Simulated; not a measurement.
**Single-point calculation, with input and output: CH$_{4}$AlO (charge +1)**

System: CH$_{4}$AlO, charge +1.
Method: RKS PBE0-D4/def2-TZVPP.

The geometry comes from this level: PBE0-D4/def2-TZVP.

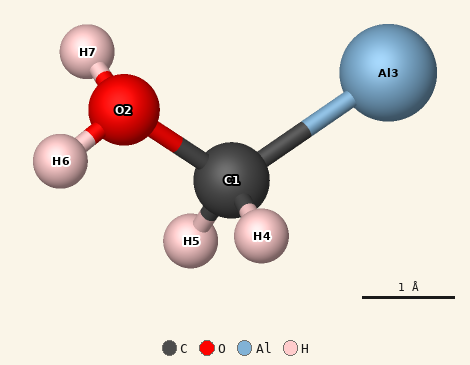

**Figure 1.** The structure as given in the input (ball-and-stick view, seen at a tilt; atoms are numbered from 1 in the order of the input). Sticks mark near contacts. Bond lengths as drawn: Al–C 2.19 Å, C–H 1.09 Å, C–O 1.54 Å and H–O 0.97 Å.

**The input**
```yaml
crystal:
  periodic: [false, false, false]
  atoms:
    - {symbol: C, position_ang: [-0.396293, 0.013977, -0.310262]}
    - {symbol: O, position_ang: [-0.346162, 0.895107, 0.947634]}
    - {symbol: Al, position_ang: [1.241084, -1.409703, -0.591495]}
    - {symbol: H, position_ang: [-1.311426, -0.559723, -0.137257]}
    - {symbol: H, position_ang: [-0.576986, 0.705174, -1.138981]}
    - {symbol: H, position_ang: [-1.139014, 1.441160, 1.089376]}
    - {symbol: H, position_ang: [0.440076, 1.461158, 0.990332]}
basis:
  gaussian: {orbitals: def2-TZVPP}
total_charge: 1
hamiltonian: {xc: pbe0, dispersion: d4}
output: {orbitals: {seedname: orbitals}}
```

Launched with:
```bash
dft run in.yaml --threads 2 --pin off --events-out ev --progress --plain --max-ram 4352MiB
```

**The program's output**
```
Functional definition: PBE0
  name "PBE0"
  cite "Adamo & Barone, J. Chem. Phys. 110, 6158 (1999) doi:10.1063/1.478522"
  cite "Perdew, Burke & Ernzerhof, Phys. Rev. Lett. 77, 3865 (1996) doi:10.1103/PhysRevLett.77.3865"
  parent pbe
  parameter a = 0.25
  parameter kappa = 0.804
  parameter beta = 0.06672455060314922
  exchange = (1 - a)*pbe_x(kappa = kappa, mu = beta*pi^2/3) + a*exact_x
  correlation = pbe_c(beta = beta)
867 factors; their error is unknown
mean field evaluation 1: about -9676.3720 eV, gradient 1.4e2 eV
mean field evaluation 2: about -9223.6158 eV, gradient 2.9e2 eV
mean field evaluation 4: about -9722.7261 eV, gradient 6.2e1 eV
mean field evaluation 8: about -9731.7247 eV, gradient 3.2e-1 eV
mean field evaluation 16: about -9731.7356 eV, gradient 1.2e-4 eV
mean field -9731.73556188 eV, -357.6346854919 hartree, gradient 2.6e-5 eV, S^2 0.000000; 0 other end points of the search recorded, 0 dependent functions left out
reference -9731.73558765 eV, -357.6346864387 hartree; 15, 15 occupied and 145, 145 virtual orbitals, 867 factors
Total energy: -9731.81493721 eV, -357.6376024814 hartree
```

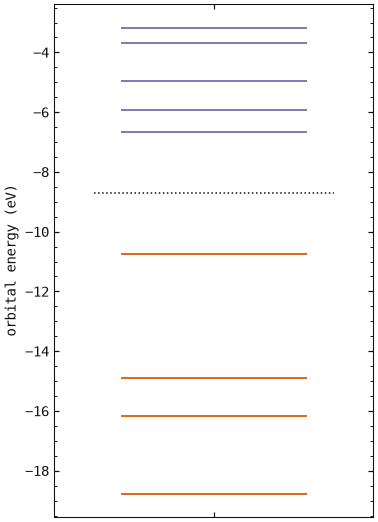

**Figure 2.** Orbital energies near the frontier; the dotted line parts filled from empty levels, and levels within 0.02 eV of each other stand side by side. Highest filled −10.76 eV, lowest empty −6.65 eV, 4.11 eV apart.

**Key numbers**

```csv
quantity,value
outcome,converged
total energy,−9731.8149 eV
mean-field energy,−9731.7356 eV
dispersion energy,−0.0793 eV
SCF solution under orbital rotations,stable
HOMO,−10.76 eV
LUMO,−6.65 eV
hardware,"2 threads of Arm Neoverse V1, 23 GiB of memory available, shared host"
wall time,2.1 s (CPU time 3.8 s)
peak memory,0.35 GiB
```
